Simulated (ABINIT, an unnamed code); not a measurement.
**Bi2O3 (R-3c): one start, several treatments of the self-energy**

Aim: compare treatments of exchange, screening and correlation for the gap of Bi2O3 (R-3c).

Calculated with ABINIT 10.8.3; PBEsol and many-body steps on it, plane waves.

### 1. Starting point

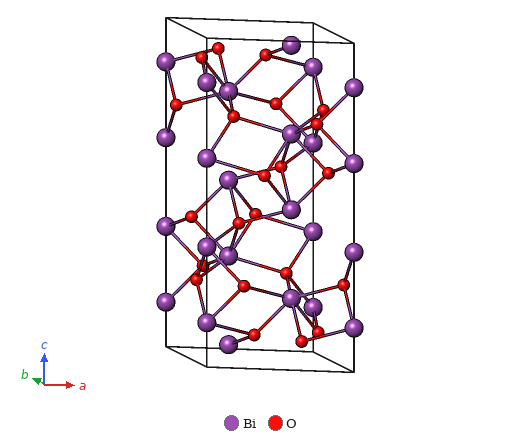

Start, viewed slightly off an axis; bismuth purple, oxygen red. This picture shows the conventional cell, with its axes. Some periodic images of atoms are drawn too.

The cell and positions are those that the Materials Project relaxed with its own functionals (PBE, PBE+U or r2SCAN), kept fixed. Spin-orbit coupling is left out unless a step names it.

### 2. Empty states on the mesh, 2×2×2 mesh, 470 bands

This step: ABINIT 10.8.3; DFT, PBEsol, plane waves, norm-conserving pseudopotentials.

The sums over transitions need many empty states on a uniform mesh; this step solves for them.

run.abi reads:

```
acell 3*1.0 Angstrom
rprim 
  3.168184929186 1.829152421708 4.617593938700
  -3.168184929186 1.829152421708 4.617593938700
  0.000000000000 -3.658304843416 4.617593938700
ntypat 2
znucl 83 8
natom 10
typat 1 1 1 1 2 2 2 2 2 2
xred 
  0.865141990000 0.865141990000 0.865141990000
  0.634858010000 0.634858010000 0.634858010000
  0.365141990000 0.365141990000 0.365141990000
  0.134858010000 0.134858010000 0.134858010000
  0.502239760000 0.997760240000 0.250000000000
  0.250000000000 0.502239760000 0.997760240000
  0.997760240000 0.250000000000 0.502239760000
  0.002239760000 0.750000000000 0.497760240000
  0.750000000000 0.497760240000 0.002239760000
  0.497760240000 0.002239760000 0.750000000000
pp_dirpath "pseudos"
pseudos "Bi.upf, O.upf"
ecut 42
ngkpt 2 2 2
nshiftk 1
shiftk 0 0 0
kptopt 1
chksymbreak 0
iscf -2
irdden 1
istwfk *1
nband 470
nbdbuf 42
tolwfr 1e-09
nstep 60
prtvol 0
indata_prefix "in"
outdata_prefix "out"
tmpdata_prefix "tmp"
```

Started as:

```sh
> OMP_NUM_THREADS=1 mpirun -n 8 abinit run.abi > log
```

Numbers of over 12 decimals in the logs are rounded to 6 here.

What it wrote:

```text
.Version 10.8.3 of ABINIT. v10.8.2 released Aug 2026.

 Symmetries : space group R-3 c (#167); Bravais hR (rhombohedral)
[... echo of the input left out ...]
== DATASET  1 ==================================================================
-   mpi_nproc: 8, omp_nthreads: 1 (-1 if OMP is not activated)
-    --> not optimal distribution: autoparal keyword recommended in input file <--

--- !DatasetInfo
iteration_state: {dtset: 1, }
dimensions: {natom: 10, nkpt: 4, mband: 470, nsppol: 1, nspinor: 1, nspden: 1, mpw: 14120, }
cutoff_energies: {ecut:  42.0, pawecutdg:  -1.0, }
[...]
3.77111    3.77111    3.77221    3.77226    3.78889    3.78891    3.79901    3.80275
   3.80495    3.80506    3.81516    3.81542    3.82214    3.82840    3.82854    3.82904
   3.83788    3.84384    3.85158    3.85175    3.85214    3.90094
 prteigrs : prtvol=0 or 1, do not print more k-points.

== END DATASET(S) ==============================================================
================================================================================

 -outvars: echo values of variables after computation  --------
            nband         470
             nkpt           4
          spgroup         167
 [... the other variables as echoed above ...]

 Calculation completed.
```

Elapsed: 7.7 min, on 8 MPI ranks of Arm Neoverse V2, shared host; peak memory 1.5 GiB.

This step gave:

* gap: 2.379 eV
* k of the valence top: 0, 0, 0
* k of the conduction bottom: 0.5, 0.5, 0
* least direct gap: 2.762 eV
* k points computed: 4
* lowest point of the top converged band, above the valence top: 89.6768 eV

On this mesh the gap is 2.379 eV.

The density comes from a self-consistent run that is not shown.

### 3. Screening, 2×2×2 mesh, 212 bands, screening to 141.5 eV

The RPA dielectric matrix is built and inverted for each q.

This step: RPA screening on PBEsol, plane waves, norm-conserving pseudopotentials.

run.abi, as its differences from that of step 2:

```diff
@@ -28,10 +28,11 @@
 chksymbreak 0
-iscf -2
-irdden 1
 istwfk *1
-nband 470
-nbdbuf 42
-tolwfr 1e-09
-nstep 60
-prtvol 0
+occopt 1
+irdwfk 1
+optdriver 3
+nband 212
+ecuteps 5.2
+inclvkb 2
+awtr 1
+symchi 1
 indata_prefix "in"
```

What it wrote:

```text
.Version 10.8.3 of ABINIT. v10.8.2 released Aug 2026.

 Symmetries : space group R-3 c (#167); Bravais hR (rhombohedral)
[... echo of the input left out ...]
== DATASET  1 ==================================================================
-   mpi_nproc: 8, omp_nthreads: 1 (-1 if OMP is not activated)

--- !DatasetInfo
iteration_state: {dtset: 1, }
dimensions: {natom: 10, nkpt: 4, mband: 212, nsppol: 1, nspinor: 1, nspden: 1, mpw: 14120, }
cutoff_energies: {ecut:  42.0, pawecutdg:  -1.0, }
electrons: {nelect:   1.28000000E+02, charge:   0.00000000E+00, occopt:   1.00000000E+00, tsmear:   1.00000000E-02, }

 SCREENING: Calculation of the susceptibility and dielectric matrices

 Based on a program developped by R.W. Godby, V. Olevano, G. Onida, and L. Reining.
 Incorporated in ABINIT by V. Olevano, G.-M. Rignanese, and M. Torrent.
.Using double precision arithmetic ; gwpc =  8

[... cell and pseudopotentials left out ...]
--------------------------------------------------------------------------------

 ==== K-mesh for the wavefunctions ====
 Number of points in the irreducible wedge :     4
[... list of points left out ...]
 Together with 12 symmetry operations and time-reversal symmetry
 yields     8 points in the full Brillouin Zone.

 ==== Q-mesh for the screening function ====
 Number of points in the irreducible wedge :     4
[... list of points left out ...]
 Together with 12 symmetry operations and time-reversal symmetry
 yields     8 points in the full Brillouin Zone.

 setmesh: FFT mesh size selected  =    48x   48x   48
          total number of points  =       110592

 vcoul_init : cutoff-mode = AUXILIARY_FUNCTION
 q-points for optical limit:   1
     1)      0.000010    0.000020    0.000030

- screening: taking advantage of time-reversal symmetry
- Maximum band index for partially occupied states nbvw = 64
- Remaining bands to be divided among processors   nbcw = 148
- Number of bands treated by each node ~18

 Number of electrons calculated from density =  128.0000; Expected =  128.0000
 average of density, n =  0.118137
 r_s =    1.2643
 omega_plasma =   33.1550 [eV]

 calculating chi0 at frequencies [eV] :
  1    0.000000E+00    0.000000E+00
  2    0.000000E+00    3.315497E+01

--------------------------------------------------------------------------------
  q-point number  1        q = ( 0.000000, 0.000000, 0.000000) [r.l.u.]
--------------------------------------------------------------------------------
[... chi0 elements left out ...]
 For q-point:  0.000010 0.000020 0.000030
  dielectric constant =   6.9229
  dielectric constant without local fields =   7.8596

  Average fulfillment of the sum rule on Im[epsilon] for q-point    1 :     53.70  [%]
[... wings left out ...]
  q-point number  2        q = ( 0.500000, 0.000000, 0.000000) [r.l.u.]
--------------------------------------------------------------------------------
[... chi0 elements left out ...]
  Average fulfillment of the sum rule on Im[epsilon] for q-point    2 :     60.34  [%]

 [... 2 further q-points ...]
```

Run time: 2.1 min. Hardware: 8 MPI ranks; peak memory 7 GiB.

Numbers from this step:

| Quantity | Value |
| --- | --- |
| ε∞ with local fields, on this mesh, along the program's q direction | 6.923 |
| the same without local fields | 7.860 |
| plasma frequency | 33.16 eV |
| plane waves in the screening matrix | 609 |

Local fields lower ε∞ by 12 %. On a Γ-centred mesh this coarse the value itself is usually too large, while a short band sum pulls it down.

### 4. G0W0, Godby-Needs plasmon pole

The self-energy is evaluated for the states that the input lists, and the levels follow from it, in one-shot runs by the linearised quasiparticle equation.

This step: G0W0 on PBEsol, plane waves, norm-conserving pseudopotentials.

run.abi, as its differences from that of step 3:

```diff
@@ -31,8 +31,19 @@
 irdwfk 1
-optdriver 3
+optdriver 4
 nband 212
+gwcalctyp 0
+ecutsigx 42
+symsigma 1
+nkptgw 3
+kptgw 
+  0.0000000000 0.0000000000 0.0000000000
+  0.5000000000 0.5000000000 0.0000000000
+  0.5000000000 0.5000000000 0.5000000000
+bdgw 
+  63 66
+  63 66
+  63 66
 ecuteps 5.2
-inclvkb 2
-awtr 1
-symchi 1
+irdscr 1
+ppmodel 1
 indata_prefix "in"
```

What it wrote:

```text
.Version 10.8.3 of ABINIT. v10.8.2 released Aug 2026.

 Symmetries : space group R-3 c (#167); Bravais hR (rhombohedral)
[... echo of the input left out ...]
== DATASET  1 ==================================================================
-   mpi_nproc: 8, omp_nthreads: 1 (-1 if OMP is not activated)

--- !DatasetInfo
iteration_state: {dtset: 1, }
dimensions: {natom: 10, nkpt: 4, mband: 212, nsppol: 1, nspinor: 1, nspden: 1, mpw: 14120, }
cutoff_energies: {ecut:  42.0, pawecutdg:  -1.0, }
electrons: {nelect:   1.28000000E+02, charge:   0.00000000E+00, occopt:   1.00000000E+00, tsmear:   1.00000000E-02, }

 SIGMA: Calculation of the GW corrections

 Based on a program developped by R.W. Godby, V. Olevano, G. Onida, and L. Reining.
 Incorporated in ABINIT by V. Olevano, G.-M. Rignanese, and M. Torrent.
.Using double precision arithmetic ; gwpc =  8

[... cell and pseudopotentials left out ...]
--------------------------------------------------------------------------------

 ==== K-mesh for the wavefunctions ====
 Number of points in the irreducible wedge :     4
[... list of points left out ...]
 Together with 12 symmetry operations and time-reversal symmetry
 yields     8 points in the full Brillouin Zone.

 ==== Q-mesh for screening function ====
 Number of points in the irreducible wedge :     4
[... list of points left out ...]
 Together with 12 symmetry operations and time-reversal symmetry
 yields     8 points in the full Brillouin Zone.

 vcoul_init : cutoff-mode = AUXILIARY_FUNCTION
 q-points for optical limit:   1
     1)      0.000010    0.000020    0.000030
 setmesh: FFT mesh size selected  =    72x   72x   72
          total number of points  =       373248

 Number of electrons calculated from density =  128.0000; Expected =  128.0000
 average of density, n =  0.118137
 r_s =    1.2643
 omega_plasma =   33.1550 [eV]

 === KS Band Gaps ===
  >>>> For spin  1
   Minimum direct gap =   2.7622 [eV], located at k-point      :   0.5000  0.5000  0.5000
   Fundamental gap    =   2.3789 [eV], Top of valence bands at :   0.0000  0.0000  0.0000
                                       Bottom of conduction at :   0.5000  0.5000  0.0000
 SIGMA fundamental parameters:
 PLASMON POLE MODEL  1
 number of plane-waves for SigmaX                14101
 number of plane-waves for SigmaC and W            609
 number of plane-waves for wavefunctions         14101
 number of bands                                   212
 number of independent spin polarizations            1
 number of spinorial components                      1
 number of k-points in IBZ                           4
 number of q-points in IBZ                           4
 number of symmetry operations                      12
 number of k-points in BZ                            8
 number of q-points in BZ                            8
 number of frequencies for dSigma/dE                 9
 frequency step for dSigma/dE [eV]                0.25
 number of omega for Sigma on real axis              0
 max omega for Sigma on real axis  [eV]           0.00
 zcut for avoiding poles [eV]                     0.10

 EPSILON^-1 parameters (SCR file):
 dimension of the eps^-1 matrix on file            609
 dimension of the eps^-1 matrix used               609
 number of plane-waves for wavefunctions         14101
 number of bands                                   212
 number of q-points in IBZ                           4
 number of frequencies                               2
 number of real frequencies                          1
 number of imag frequencies                          1

 matrix elements of self-energy operator (all in [eV])

 Perturbative Calculation

--- !SelfEnergy_ee
iteration_state: {dtset: 1, }
kpoint     : [   0.000,    0.000,    0.000, ]
spin       : 1
KS_gap     :    3.367
QP_gap     :    4.034
Delta_QP_KS:    0.667
data: !SigmaeeData |
     Band     E0 <VxcDFT>   SigX SigC(E0)      Z dSigC/dE  Sig(E)    E-E0       E
       63   7.460 -19.087 -22.818   4.208   0.780  -0.282 -18.715   0.372   7.831
       64   7.954 -19.880 -23.532   4.252   0.777  -0.287 -19.414   0.466   8.420
       65  11.320 -13.601  -9.271  -2.967   0.831  -0.203 -12.468   1.133  12.454
       66  11.320 -13.601  -9.271  -2.967   0.831  -0.203 -12.468   1.133  12.454

--- !SelfEnergy_ee
iteration_state: {dtset: 1, }
kpoint     : [   0.500,    0.500,    0.000, ]
spin       : 1
KS_gap     :    2.783
QP_gap     :    3.342
Delta_QP_KS:    0.560
data: !SigmaeeData |
     Band     E0 <VxcDFT>   SigX SigC(E0)      Z dSigC/dE  Sig(E)    E-E0       E
       63   7.487 -19.284 -22.830   4.056   0.781  -0.281 -18.886   0.398   7.886
       64   7.550 -19.338 -22.524   3.746   0.785  -0.274 -18.899   0.439   7.989
[...]
--- !SelfEnergy_ee
iteration_state: {dtset: 1, }
kpoint     : [   0.500,    0.500,    0.500, ]
spin       : 1
KS_gap     :    2.762
QP_gap     :    3.392
Delta_QP_KS:    0.629
data: !SigmaeeData |
     Band     E0 <VxcDFT>   SigX SigC(E0)      Z dSigC/dE  Sig(E)    E-E0       E
[...]
64   7.663 -19.434 -23.183   4.267   0.779  -0.284 -19.030   0.404   8.067
       65  10.425 -13.500  -9.462  -2.800   0.834  -0.199 -12.467   1.033  11.459
       66  10.425 -13.500  -9.462  -2.800   0.834  -0.199 -12.467   1.033  11.459

== END DATASET(S) ==============================================================
================================================================================

 -outvars: echo values of variables after computation  --------
           etotal      0.0000000000E+00
            nband         212
             nkpt           4
          spgroup         167
 [... the other variables as echoed above ...]

 Calculation completed.
```

The job ended after 28 s (8 MPI ranks; peak memory 4 GiB).

Numbers from this step:

| Quantity | Value |
| --- | --- |
| G0W0 gap on the points computed | 2.912 eV |
| starting gap on the mesh | 2.379 eV |
| k of the valence top | 0, 0, 0 |
| k of the conduction bottom | 0.5, 0.5, 0 |
| Z at the valence top | 0.777 |
| Z at the conduction bottom | 0.827 |
| least direct G0W0 gap on the computed points | 3.343 eV |

The gap on the mesh goes from 2.38 eV to 2.91 eV, a correction of +0.53 eV.

### 5. G0W0, von der Linden-Horsch plasmon pole

run.abi, as its differences from that of step 4:

```diff
@@ -47,3 +47,3 @@
 irdscr 1
-ppmodel 1
+ppmodel 3
 indata_prefix "in"
```

What it wrote:

```text
.Version 10.8.3 of ABINIT. v10.8.2 released Aug 2026.

 Symmetries : space group R-3 c (#167); Bravais hR (rhombohedral)
[... echo of the input left out ...]
== DATASET  1 ==================================================================
-   mpi_nproc: 8, omp_nthreads: 1 (-1 if OMP is not activated)

--- !DatasetInfo
iteration_state: {dtset: 1, }
dimensions: {natom: 10, nkpt: 4, mband: 212, nsppol: 1, nspinor: 1, nspden: 1, mpw: 14120, }
cutoff_energies: {ecut:  42.0, pawecutdg:  -1.0, }
electrons: {nelect:   1.28000000E+02, charge:   0.00000000E+00, occopt:   1.00000000E+00, tsmear:   1.00000000E-02, }

 SIGMA: Calculation of the GW corrections

 Based on a program developped by R.W. Godby, V. Olevano, G. Onida, and L. Reining.
 Incorporated in ABINIT by V. Olevano, G.-M. Rignanese, and M. Torrent.
.Using double precision arithmetic ; gwpc =  8

[... cell and pseudopotentials left out ...]
--------------------------------------------------------------------------------

 ==== K-mesh for the wavefunctions ====
 Number of points in the irreducible wedge :     4
[... list of points left out ...]
 Together with 12 symmetry operations and time-reversal symmetry
 yields     8 points in the full Brillouin Zone.

 ==== Q-mesh for screening function ====
 Number of points in the irreducible wedge :     4
[... list of points left out ...]
 Together with 12 symmetry operations and time-reversal symmetry
 yields     8 points in the full Brillouin Zone.

 vcoul_init : cutoff-mode = AUXILIARY_FUNCTION
 q-points for optical limit:   1
     1)      0.000010    0.000020    0.000030
 setmesh: FFT mesh size selected  =    72x   72x   72
          total number of points  =       373248

 Number of electrons calculated from density =  128.0000; Expected =  128.0000
[...]
number of plane-waves for wavefunctions         14101
 number of bands                                   212
 number of q-points in IBZ                           4
 number of frequencies                               2
 number of real frequencies                          1
 number of imag frequencies                          1

 matrix elements of self-energy operator (all in [eV])

 Perturbative Calculation

--- !SelfEnergy_ee
iteration_state: {dtset: 1, }
kpoint     : [   0.000,    0.000,    0.000, ]
spin       : 1
KS_gap     :    3.367
QP_gap     :    3.967
Delta_QP_KS:    0.600
data: !SigmaeeData |
     Band     E0 <VxcDFT>   SigX SigC(E0)      Z dSigC/dE  Sig(E)    E-E0       E
       63   7.460 -19.087 -22.818   4.054   0.852  -0.173 -18.812   0.275   7.735
       64   7.954 -19.880 -23.532   4.157   0.848  -0.179 -19.452   0.428   8.382
       65  11.320 -13.601  -9.271  -3.177   0.892  -0.121 -12.573   1.028  12.348
[...]
--- !SelfEnergy_ee
iteration_state: {dtset: 1, }
kpoint     : [   0.500,    0.500,    0.000, ]
spin       : 1
KS_gap     :    2.783
QP_gap     :    3.306
Delta_QP_KS:    0.524
data: !SigmaeeData |
     Band     E0 <VxcDFT>   SigX SigC(E0)      Z dSigC/dE  Sig(E)    E-E0       E
[...]
--- !SelfEnergy_ee
iteration_state: {dtset: 1, }
kpoint     : [   0.500,    0.500,    0.500, ]
spin       : 1
KS_gap     :    2.762
QP_gap     :    3.313
Delta_QP_KS:    0.551
data: !SigmaeeData |
     Band     E0 <VxcDFT>   SigX SigC(E0)      Z dSigC/dE  Sig(E)    E-E0       E
[...]
65  10.425 -13.500  -9.462  -3.050   0.892  -0.121 -12.619   0.882  11.307
       66  10.425 -13.500  -9.462  -3.050   0.892  -0.121 -12.619   0.882  11.307

== END DATASET(S) ==============================================================
================================================================================

 -outvars: echo values of variables after computation  --------
           etotal      0.0000000000E+00
            nband         212
             nkpt           4
          spgroup         167
 [... the other variables as echoed above ...]

 Calculation completed.
```

Elapsed: 17 s, on 8 MPI ranks; peak memory 4.1 GiB.

This step gave:

```yaml
g0w0_gap_on_the_points_computed: 2.838 eV
starting_gap_on_the_mesh: 2.379 eV
k_of_the_valence_top: 0, 0, 0
k_of_the_conduction_bottom: 0.5, 0.5, 0
z_at_the_valence_top: 0.848
z_at_the_conduction_bottom: 0.887
least_direct_g0w0_gap_on_the_computed_points: 3.307 eV
```

Against G0W0 in ABINIT (2×2×2 mesh, 212 bands, screening to 141.5 eV, Godby-Needs plasmon pole), the gap moves by −0.074 eV.

(Part 1 of 2 ends here.)

[Paths, hosts, dates, memory and timing lines, banners, echoed tables and standing remarks are left out of the program output.]

[Logs are printed without paths, hosts, clocks, repeated set-up lines and the standing remarks that a program may print on its own settings, such as how far it seeks lower states.]

[Runs of the session that timed out or met a known fault of the program may be left out.]

[Hosts, paths, dates, database ids (printed as entryN), source tags and the programs' standing remarks are cut or masked in the printed files.]

[G0W0 gaps are taken among the corrected bands and points alone; a level outside them can change the order at an edge.]

[Where the unnamed code stands beside ABINIT at settings called matched, ABINIT's density can come from a denser mesh and the files from another edition; pairs whose starting gaps differed by over 0.03 eV were left out, so agreement reads better than it is.]
